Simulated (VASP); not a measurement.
# Thermal expansion of CaS

Oldhamite (CaS) in the cubic space group Fm3̄m, a = 5.639 Å. Computed with PBEsol phonons from VASP in the quasi-harmonic approximation.

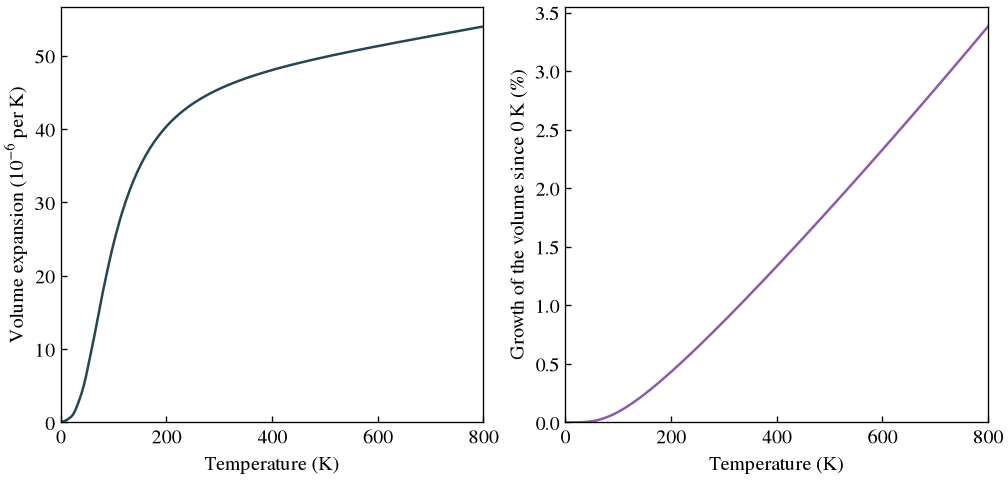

At 300 K the volume grows by 45.5 × 10⁻⁶ per kelvin, which is 15.2 × 10⁻⁶ for a length. From 0 to 800 K the volume grows by 3.38 % in all. These are quasi-harmonic values: phonons at several volumes, no other anharmonic effects.

Measured cost of this study's runs, whether or not they are used above (VASP, PBEsol, CaS, cutoff 400 eV), all on 12 MPI ranks of Intel Xeon 6975P-C (Granite Rapids), shared host:

| run | atoms | k-mesh | supercell | runs | wall time |
| --- | --- | --- | --- | --- | --- |
| cell relaxation | 2 | 10×10×10 | – | 8 | 2.6 to 7.6 s each |
| finite displacements | 54 in the unit cell | 2×2×2 | 3×3×3 | 6 | 11 to 13 min each |
